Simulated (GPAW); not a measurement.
**CaZn2As2 (P-3m1): G0W0 with GPAW, start to end**

Aim: the G0W0 gap of CaZn2As2 (P-3m1) on LDA, step by step.

Program: GPAW 26.7.0. Level of theory: LDA and many-body steps on it, plane waves. Results are calculated unless marked as measured.

### 1. The structure

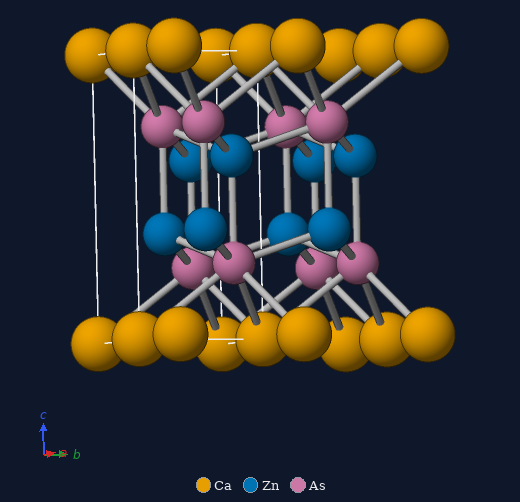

The cell as given, slightly off an axis (calcium orange, zinc blue, arsenic pink). 2×2×1 cells are drawn. Bonds to atoms that aren't drawn are left out. Some periodic images of atoms are drawn too.

The cell and positions come from the Crystallography Open Database and are kept as given unless a step says otherwise.

### 2. Ground state

This step: GPAW 26.7.0; DFT, LDA, plane waves, PAW.

The ground-state density comes first.

Input file run.py:

```python
import json
import numpy as np
from gpaw.mpi import world
from ase import Atoms
from gpaw import GPAW, PW, FermiDirac

atoms = Atoms(['Ca', 'Zn', 'Zn', 'As', 'As'],
    cell=[[4.1620000000, 0.0000000000, 0.0000000000],
      [-2.0810000000, 3.6043977306, 0.0000000000],
      [0.0000000000, 0.0000000000, 7.0100000000]],
    scaled_positions=[[0.0000000000, 0.0000000000, 0.0000000000],
      [0.3333333333, 0.6666666667, 0.6303000000],
      [0.6666666667, 0.3333333333, 0.3697000000],
      [0.3333333333, 0.6666666667, 0.2583000000],
      [0.6666666667, 0.3333333333, 0.7417000000]],
    pbc=(True, True, True))
calc = GPAW(mode=PW(600),
    xc='LDA',
    kpts={'size': (6, 6, 4), 'gamma': True},
    occupations=FermiDirac(0.001),
    nbands=-8,
    convergence={'density': 1e-6, 'bands': -3},
    maxiter=100,
    txt='gs.txt')
atoms.calc = calc
res = {'energy': atoms.get_potential_energy()}
kpts = calc.get_ibz_k_points()
res['kpts'] = kpts
res['eigenvalues'] = [calc.get_eigenvalues(kpt=k) for k in range(len(kpts))]
res['n_electrons'] = calc.get_number_of_electrons()
calc.write('gs.gpw')

if world.rank == 0:
    with open('result.json', 'w') as f:
        json.dump(res, f, default=lambda x: x.tolist())
```

Launch:

```console
mpirun -n 4 gpaw python run.py
```

Numbers of over 12 decimals in the logs are rounded to 6 here.

The program printed:

```text
__  _  _
 | _ |_)|_||  |
 |__||  | ||/\| - 26.7.0

Input parameters:
  mode=PW(ecut=600.0),
  convergence={'density': 1e-06, 'bands': -3},
  kpts=MonkhorstPack(size=(6, 6, 4), gamma=True),
  maxiter=100,
  nbands=-8,
  occupations=Occupations(name='fermi-dirac', width=0.001, fixmagmom=False),
  xc=XC(name='LDA')
  [... matrices ...]
Diagonalizing LCAO Hamiltonian
Converting LCAO to pw mode

             As
         Zn

         As  Zn

       Ca

Atoms  # Å, Bohr magnetons
|   | symbol |         x |        y |        z |    initial magnetic moments |
| 0 |     Ca |  0.000000 | 0.000000 | 0.000000 | ( 0.0000,  0.0000,  0.0000) |
| 1 |     Zn | -0.000000 | 2.402932 | 4.418403 | ( 0.0000,  0.0000,  0.0000) |
| 2 |     Zn |  2.081000 | 1.201466 | 2.591597 | ( 0.0000,  0.0000,  0.0000) |
| 3 |     As | -0.000000 | 2.402932 | 1.810683 | ( 0.0000,  0.0000,  0.0000) |
| 4 |     As |  2.081000 | 1.201466 | 5.199317 | ( 0.0000,  0.0000,  0.0000) |

Unit cell  # Å
| periodic |         x |        y |        z |  lengths |     angles |
|      yes |  4.162000 | 0.000000 | 0.000000 | 4.162000 |  90.000000 |
|      yes | -2.081000 | 3.604398 | 0.000000 | 4.162000 |  90.000000 |
|      yes |  0.000000 | 0.000000 | 7.010000 | 7.010000 | 120.000000 |

Number of symmetries: 12
Symmetry operations  # r_c * U_cc + t_c -> r_c
|    | kind |            matrix            |
|  0 |  σ   |  1, 1, 0,  0,-1, 0,  0, 0, 1 |
|  1 |  S6  |  1, 1, 0, -1, 0, 0,  0, 0,-1 |
|  2 |  E   |  1, 0, 0,  0, 1, 0,  0, 0, 1 |
|  3 |  C2  |  1, 0, 0, -1,-1, 0,  0, 0,-1 |
|  4 |  C2  |  0, 1, 0,  1, 0, 0,  0, 0,-1 |
|  5 |  C3  |  0, 1, 0, -1,-1, 0,  0, 0, 1 |
|  6 |  S6  |  0,-1, 0,  1, 1, 0,  0, 0,-1 |
|  7 |  σ   |  0,-1, 0, -1, 0, 0,  0, 0, 1 |
|  8 |  σ   | -1, 0, 0,  1, 1, 0,  0, 0, 1 |
|  9 |  i   | -1, 0, 0,  0,-1, 0,  0, 0,-1 |
| 10 |  C3  | -1,-1, 0,  1, 0, 0,  0, 0, 1 |
| 11 |  C2  | -1,-1, 0,  0, 1, 0,  0, 0,-1 |

BZ-sampling:
  Number of BZ points: 144
  Number of IBZ points: 24

  Monkhorst-Pack size: [6, 6, 4]
  Monkhorst-Pack shift: [0.083333, 0.083333, 0.125]

K-points  # in reciprocal-cell coordinates
|     |                                coordinates |     weight |
|   0 | (  0.00000000,   0.00000000,   0.00000000) | 0.00694444 |
|   1 | (  0.00000000,   0.00000000,   0.25000000) | 0.01388889 |
|   2 | (  0.00000000,   0.00000000,   0.50000000) | 0.00694444 |
|   3 | (  0.16666667,   0.00000000,  -0.25000000) | 0.04166667 |
|   4 | (  0.16666667,   0.00000000,   0.00000000) | 0.04166667 |
|   5 | (  0.16666667,   0.00000000,   0.25000000) | 0.04166667 |
|   6 | (  0.16666667,   0.00000000,   0.50000000) | 0.04166667 |
|   7 | (  0.33333333,  -0.16666667,   0.00000000) | 0.04166667 |
|   8 | (  0.33333333,  -0.16666667,   0.25000000) | 0.08333333 |
|   9 | (  0.33333333,  -0.16666667,   0.50000000) | 0.04166667 |
| ... |                                            |            |
|  23 | (  0.50000000,   0.50000000,   0.50000000) | 0.02083333 |

Plane wave coefficients: 3524
Cutoff: 600.0 eV

Spin-components: 1 (collinear spins)
Bands:           30
Projectors:      27
Spin-degeneracy: 2
Datatype:        complex128

  Storage: CPU
  Wave functions: 40_354_560 bytes (10_088_640 per core)
  Projectors: 40_354_560 bytes (10_088_640 per core)
  [... matrices ...]
Parallelization:
  kpt:    4
  domain: 1
  band:   1

Density:
  Valence electrons: 44.0
  Components: 1
  Grid points: [24 24 40]
  Charge: 0.0  # |e|

Potential:
  Grid points: [24 24 40]

species:
  Ca:
    name:    Calcium
    Z:       20.0
    valence: 10
    core:    10
    charge:  0.0  # [|e|]
    compensation charges:
      type: gauss
      rc: 0.37  # [Å]
      lmax: 2
    cutoffs:
      filter: 2.10  # [Å]
      core: 1.17  # [Å]
    projectors
    | kind |    occ | energy [eV] | rcut [Å] |
    |   3s |  2.000 |     -46.826 |    1.175 |
    |   4s |  2.000 |      -3.864 |    1.175 |
    |   3p |  6.000 |     -27.986 |    1.154 |
    |    p |        |      -0.774 |    1.154 |
    |    d |        |       0.000 |    0.937 |

    Using partial waves for Ca as LCAO basis

  Zn:
    name:    Zinc
    Z:       30.0
    valence: 12
    core:    18
    charge:  0.0  # [|e|]
    compensation charges:
      type: gauss
      rc: 0.37  # [Å]
      lmax: 2
    cutoffs:
      filter: 2.14  # [Å]
      core: 2.28  # [Å]
    projectors
    | kind |    occ | energy [eV] | rcut [Å] |
    |   4s |  2.000 |      -6.218 |    1.286 |
    |   4p |  0.000 |      -1.230 |    1.270 |
    |   3d | 10.000 |     -10.426 |    1.180 |
    |    s |        |      20.994 |    1.286 |
    |    p |        |      25.981 |    1.270 |
    |    d |        |      16.786 |    1.180 |

    Using partial waves for Zn as LCAO basis

  As:
    name:    Arsenic
    Z:       33.0
    valence: 5
    core:    28
    charge:  0.0  # [|e|]
    compensation charges:
      type: gauss
      rc: 0.33  # [Å]
      lmax: 2
    cutoffs:
      filter: 1.87  # [Å]
      core: 2.96  # [Å]
    projectors
    | kind |    occ | energy [eV] | rcut [Å] |
    |   4s |  2.000 |     -14.691 |    1.058 |
    |   4p |  3.000 |      -5.342 |    1.058 |
    |    s |        |      12.520 |    1.058 |
    |    p |        |      21.869 |    1.058 |
    |    d |        |       0.000 |    1.058 |

    Using partial waves for As as LCAO basis

Reference energy: -238882.031910  # eV

eigensolver:
  PPCG
  Converge bands: -3
  niter=2

density mixing:
  MSR1-Mixer
  Pratt-step length: 0.05
  Maximum mixing coefficient: 0.75
  Old densities: 10
  SVD Regularization: 0.005
  Good broyden scale: 1.0
  Trust region scale: 1.0
  Backstep threshold: 4.0
  History deletion threshold: 6.0
  Fourier metric: weight=20.0, sigma=0.015

occupation numbers:
  Fermi-Dirac:
    width: 0.0010  # eV

poisson solver:
  ecut: 4800.0  # eV

xc functional:
  name: None

Initialization done in: 1.099 s

convergence criteria:
- Maximum integral of absolute [dens]ity change: 1e-06 electrons / valence electron
- Maximum [total energy] change in last 3 cyles: 0.0005 eV / valence electron
- Maximum integral of absolute [eigenst]ate change: 4e-08 eV^2 / valence electron
maximum number of iterations: 100

SCF iterations
|iter     |     time |      energy | eigst |  dens |
|iter:   1|  |  -21.041801 | +1.32 |       |
|iter:   2|  |  -20.941183 | -0.23 | -1.21 |
|iter:   3|  |  -20.402639 | -0.78 | -1.26 |
|iter:   4|  |  -20.315030 | -1.14 | -1.57 |
|iter:   5|  |  -20.301828 | -1.96 | -1.80 |
|iter:   6|  |  -20.300410c| -2.73 | -2.24 |
|iter:   7|  |  -20.300350c| -3.98 | -2.89 |
|iter:   8|  |  -20.300344c| -4.58 | -3.47 |
|iter:   9|  |  -20.300345c| -4.90 | -4.23 |
|iter:  10|  |  -20.300345c| -4.93 | -4.56 |
|iter:  11|  |  -20.300345c| -5.06 | -5.49 |
|iter:  12|  |  -20.300345c| -5.11 | -5.96 |
|iter:  13|  |  -20.300345c| -3.77 | -6.83c|
|iter:  14|  |  -20.300345c| -3.31 | -7.07c|
|iter:  15|  |  -20.300345c| -4.62 | -7.33c|
|iter:  16|  |  -20.300345c| -5.38 | -7.57c|
|iter:  17|  |  -20.300345c| -5.44 | -7.49c|
|iter:  18|  |  -20.300345c| -5.72 | -8.00c|
|iter:  19|  |  -20.300345c| -5.87 | -7.76c|
|iter:  20|  |  -20.300345c| -5.96 | -8.56c|
|iter:  21|  |  -20.300345c| -6.11 | -8.07c|
|iter:  22|  |  -20.300345c| -6.16 | -8.22c|
|iter:  23|  |  -20.300345c| -6.29 | -8.52c|
|iter:  24|  |  -20.300345c| -6.33 | -8.17c|
|iter:  25|  |  -20.300345c| -6.31 | -9.00c|
|iter:  26|  |  -20.300345c| -6.12 | -8.63c|
|iter:  27|  |  -20.300345c| -6.56 | -9.13c|
|iter:  28|  |  -20.300345c| -6.79 | -9.18c|
|iter:  29|  |  -20.300345c| -7.97c| -9.33c|

Converged in 29 steps
SCF loop duration: 19.180 s (0.661 s/step)
Energy contributions relative to reference atoms: (reference = -238882.031910)
  [... matrices ...]
Energy contributions:
  Kinetic:          22.515776
  Coulomb:         -15.838297
  Zero:             -0.663889
  External:          0.000000
  Xc:              -26.313935
  Entropy:          -0.000000
  Spinorbit:         0.000000
  ----------------------------
  Free energy:     -20.300345
  Extrapolated:    -20.300345

dipole moment: (-6.892406, -11.937997, -23.217570)  # |e|*Ang

Fermi level: 5.715
Eigenvalues  # (at kpt = [0.000, 0.000, 0.000])
| band index |      eig [eV] | occ [0-2] |
|          0 |       -35.176 |     2.000 |
|        ... |               |           |
|         14 |        -1.593 |     2.000 |
|         15 |        -1.593 |     2.000 |
|         16 |         0.076 |     2.000 |
|         17 |         4.192 |     2.000 |
|         18 |         4.192 |     2.000 |
|         19 |         5.482 |     2.000 |
|         20 |         5.577 |     2.000 |
|         21 |         5.577 |     2.000 |
|         22 |         5.867 |     0.000 |
|         23 |         6.339 |     0.000 |
|         24 |         7.565 |     0.000 |
|         25 |         8.076 |     0.000 |
|         26 |         8.076 |     0.000 |
|         27 |         8.768 |     0.000 |
|         28 |         8.768 |     0.000 |
|         29 |         9.911 |     0.000 |

Gap: 0.290 eV
Transition (v -> c):
  (s=0, k=0, n=21, [0.00, 0.00, 0.00]) -> (s=0, k=0, n=22, [0.00, 0.00, 0.00])
No difference between direct/indirect transitions
# Writing to gs.gpw (mode='')
  [... matrices ...]
```

Run time: 22 s. Hardware: 4 MPI ranks of Arm Neoverse V2, shared host; peak memory 0.82 GiB; 87 s of CPU time.

Numbers from this step:

```
total energy               : -20.30 eV
gap                        : 0.2905 eV
k of the valence top       : 0, 0, 0
k of the conduction bottom : 0, 0, 0
least direct gap           : 0.2905 eV
```

The gap is direct, at Γ.

### 3. Empty states on the mesh, 3×3×2 mesh, 135 bands

The sums over transitions need many empty states on a uniform mesh; this step solves for them.

Input file run.py:

```python
import json
import numpy as np
from gpaw.mpi import world
from gpaw import GPAW

calc = GPAW('gs.gpw').fixed_density(kpts={'size': (3, 3, 2), 'gamma': True},
    nbands=157,
    convergence={'bands': 135},
    txt='nscf.txt')
calc.write('full.gpw', mode='all')
res = {}
kpts = calc.get_ibz_k_points()
res['kpts'] = kpts
res['eigenvalues'] = [calc.get_eigenvalues(kpt=k) for k in range(len(kpts))]
res['n_electrons'] = calc.get_number_of_electrons()

if world.rank == 0:
    with open('result.json', 'w') as f:
        json.dump(res, f, default=lambda x: x.tolist())
```

Launch:

```console
mpirun -n 4 gpaw python run.py
```

The program printed:

```text
Diagonalizing LCAO Hamiltonian
Converting LCAO to pw mode
convergence criteria:
- Maximum integral of absolute [eigenst]ate change: 4e-08 eV^2 / valence electron
maximum number of iterations: 100

SCF iterations
|iter     |     time |      energy | eigst |  dens |
|iter:   1|  |             | +4.37 |       |
|iter:   2|  |             | +3.13 |       |
|iter:   3|  |             | +2.13 |       |
[...]
|iter:  16|  |             | -6.89 |       |
|iter:  17|  |             | -7.14 |       |
|iter:  18|  |             | -7.56c|       |
SCF steps: 18
  __  _  _
 | _ |_)|_||  |
 |__||  | ||/\| - 26.7.0

Input parameters:
  mode=PW(ecut=600.0),
  convergence={'bands': 135},
  gpts=array([24, 24, 40]),
  kpts=MonkhorstPack(size=(3, 3, 2), gamma=True),
  maxiter=100,
  nbands=157,
  occupations=Occupations(name='fermi-dirac', width=0.001, fixmagmom=False),
  parallel={},
  xc=XC(name='LDA')
# Writing to full.gpw (mode='all')
  [... matrices ...]

timing:  # [seconds]
  Total: 0.057  # ━━━━━━━━━━━━━━━━━━━━━━━━━━━━━━━━━━━━━━━━━━━━━━━━━━━━━━━━━━━
```

Elapsed: 29 s, on 4 MPI ranks; peak memory 0.82 GiB; 1.9 min of CPU time.

This step gave:

```yaml
gap: 0.2905 eV
k_of_the_valence_top: 0, 0, 0
k_of_the_conduction_bottom: 0, 0, 0
least_direct_gap: 0.2905 eV
k_points_computed: 6
lowest_point_of_the_top_converged_band_above_the_valence_top: 50.6799 eV
```

On this mesh the gap is 0.290 eV.

### 4. Screening and self-energy, 3×3×2 mesh, 125 bands, screening to 65 eV

G0W0 replaces the xc potential by the self-energy, built once from these orbitals. Only a window of levels is corrected, while the sums run over the empty bands that the input names.

This step: G0W0 on LDA, plane waves, PAW.

Input file run.py:

```python
import json
import numpy as np
from gpaw.mpi import world
from gpaw.response.g0w0 import G0W0

gw = G0W0('full.gpw',
    filename='gw',
    kpts=[0],
    bands=(20, 24),
    ecut=65,
    nbands=125,
    integrate_gamma='WS',
    ppa=True)
gw.calculate()
res = {mode: {k: v for k, v in r.items() if k != 'sigma_eskwn'}
       for mode, r in gw.all_results.items()}

if world.rank == 0:
    with open('result.json', 'w') as f:
        json.dump(res, f, default=lambda x: x.tolist())
```

Launch:

```console
mpirun -n 4 gpaw python run.py
```

The program printed:

```text
Using integrator: PointIntegrator
FrequencyGridDescriptor(from 0.000+0.000j to 0.000+27.211j eV, 2 points)
Nonperiodic BCs:  [False False False]
Using integrator: PointIntegrator
FrequencyGridDescriptor(from 0.000+0.000j to 0.000+27.211j eV, 2 points)
Nonperiodic BCs:  [False False False]
  ___  _ _ _
 |   || | | |
 | | || | | |
 |__ ||_____|
 |___|

BZ k-points: Symmetries present (total): 12

  [... matrices ...]
18 k-points: 3 x 3 x 2 Monkhorst-Pack grid + [0.000000,0.000000,1/4]
6 k-points in the irreducible part of the Brillouin zone
       k-points in crystal coordinates                weights
   0:     0.00000000    0.00000000    0.00000000          1/18
   1:     0.00000000    0.00000000    0.50000000          1/18
   2:     0.33333333    0.00000000    0.00000000          6/18
   3:     0.33333333    0.00000000    0.50000000          6/18
   4:     0.33333333    0.33333333    0.00000000          2/18
   5:     0.33333333    0.33333333    0.50000000          2/18

Distributing spins, k-points and bands (1 x 1 x 4) over 4 processes
Number of blocks: 1

Quasi particle states:
k-points (IBZ indices): [0]
Band range: (20, 24)
  [... matrices ...]
Computational parameters:
Plane wave cut-off: 65 eV
Number of bands: 125
Coulomb cutoff: None
Broadening: 0.1 eV

fxc modes: GW
Kernel: RPA
Using Godby-Needs plasmon-pole approximation:
  Fitting energy: i*E0, E0 = 1.000 Hartree
Summing all q:

Calculating screened Coulomb potential
No Coulomb truncation
FrequencyGridDescriptor(from 0.000+0.000j to 0.000+27.211j eV, 2 points)
Removing empty qpoint cache files...

Calculating chi0 body with:
    Ground state adapter containing:
    Number of spins: 1
    Number of kpoints: 18
    Number of irreducible kpoints: 6
    Number of completely occupied states: 22
    Number of partially occupied states: 22
    Occupied states memory: 7.734375 M / cpu

    Linear response parametrization:
    q_c: [0.0, 0.0, 0.0]
    Number of frequency points: 2
    Planewave cutoff: 65.0
    Number of bands: 125
    Number of planewaves: 135
    Broadening (eta): 1e-06
    comm.size: 4
    kncomm.size: 4
    blockcomm.size: 1

    Memory estimate of potentially large arrays:
        chi0_wGG: 0.556183 M / cpu
Integrating chi0 body.

Symmetries of q_c:
    Direct symmetries (Uq -> q): 12
    Indirect symmetries (TUq -> q): 0
In total 12 allowed symmetries.

  [... matrices ...]
6 groups of equivalent kpoints. 66.666667% reduction.

Integral kind: response function
Integrating chi0 head and wings.

Symmetries of q_c:
    Direct symmetries (Uq -> q): 12
    Indirect symmetries (TUq -> q): 0
In total 12 allowed symmetries.

  [... matrices ...]
6 groups of equivalent kpoints. 66.666667% reduction.

Integral kind: response function wings

Calculating chi0 body with:
    Ground state adapter containing:
    Number of spins: 1
    Number of kpoints: 18
    Number of irreducible kpoints: 6
    Number of completely occupied states: 22
    Number of partially occupied states: 22
    Occupied states memory: 7.734375 M / cpu

[... the further q-points ...]

Results:
f:      Occupation numbers
eps:     KS-eigenvalues [eV]
vxc:     KS vxc [eV]
exx:     Exact exchange [eV]
sigma:   Self-energies [eV]
dsigma:  Self-energy derivatives
Z:       Renormalization factors
qp:      QP-energies [eV]

k-point 0 (0): (0.000, 0.000, 0.000)                GW
band       f     eps     vxc     exx   sigma  dsigma       Z      qp
                                                                   GW
  20   1.000   5.577 -16.740 -18.432   1.726  -0.270   0.787   5.603
  21   1.000   5.577 -16.740 -18.432   1.726  -0.270   0.787   5.603
  22   0.000   5.867 -15.011 -10.349  -3.510  -0.264   0.791   6.779
  23   0.000   6.339 -14.142  -9.283  -3.696  -0.257   0.796   7.264
```

Elapsed: 18 s, on 4 MPI ranks; peak memory 1.6 GiB.

Numbers from this step:

```yaml
g0w0_gap_on_the_points_computed: 1.175 eV
least_direct_g0w0_gap_on_the_computed_points: 1.175 eV
z_at_the_valence_top: 0.7871
z_at_the_conduction_bottom: 0.7910
starting_gap_on_the_mesh: 0.2905 eV
k_of_the_valence_top: 0, 0, 0
k_of_the_conduction_bottom: 0, 0, 0
```

The gap on the mesh goes from 0.29 eV to 1.18 eV, a correction of +0.88 eV.

Limits: finite bands, cutoff and mesh; no spin-orbit coupling; coarse k mesh. v1 is the top filled band, c1 the lowest empty one. Levels before and after the correction, in eV, zero at the valence-band top of each column:

```tsv
	conduction bottom	valence top
Kohn-Sham	0.29	0.00
G0W0	1.18	0.00
```

```tsv
	level	energy (eV)
Kohn-Sham	Γ v2-v1	0.000
Kohn-Sham	Γ c1	0.290
Kohn-Sham	Γ c2	0.762
G0W0	Γ v2-v1	0.000
G0W0	Γ c1	1.175
G0W0	Γ c2	1.661
```

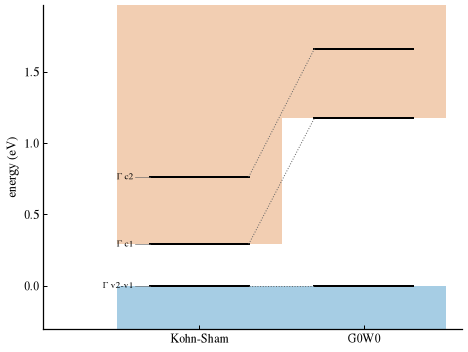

Levels before and after the correction. Shaded: valence and conduction bands.

### 5. Where the time went

Times are wall times on 4 MPI ranks of Arm Neoverse V2, shared host, good to a factor of about two.

```tsv
step	time	share	memory (GiB)
ground state	22 s	31 %	0.82
empty states on the mesh	29 s	42 %	0.82
screening and self-energy	18 s	26 %	1.6
```

### 6. Results

- LDA gap: 0.29 eV, direct
- G0W0 gap on the mesh: 1.18 eV
- GW settings: 3×3×2 mesh, 125 bands, screening to 65 eV, Godby-Needs plasmon pole
- known limits: not at the basis limit; no spin-orbit coupling; coarse k mesh

G0W0 moves the gap on the mesh from 0.29 eV to 1.18 eV (+0.88 eV), with Z of 0.79 and 0.79 at the edges. Only 1 of the mesh's irreducible points was corrected, so a valley elsewhere could overtake. Bands and cutoff are finite, so the gap is not at the basis limit. The miss can reach some tenths of an eV and take either sign; the mesh is an error of its own. These stock PAW sets were not made for GW; the filled d or f shell of As lies in the frozen core, which bears on start and correction. In the G0W0 run levels were corrected at 1 k point alone, so a gap called «on the mesh» is the least over those, and an edge elsewhere would be missed. The 3×3×2 mesh is coarse for this cell, which bears on the long-range parts of exchange and screening. The many-body steps are scalar-relativistic: spin-orbit coupling is not in them.

[Paths, hosts, dates, memory and timing lines, banners, echoed tables and standing remarks are left out of the program output.]

[Logs are printed without paths, hosts, clocks, repeated set-up lines and the standing remarks that a program may print on its own settings, such as how far it seeks lower states.]

[Runs of the session that timed out or met a known fault of the program may be left out.]

[Hosts, paths, dates, database ids (printed as entryN), source tags and the programs' standing remarks are cut or masked in the printed files.]
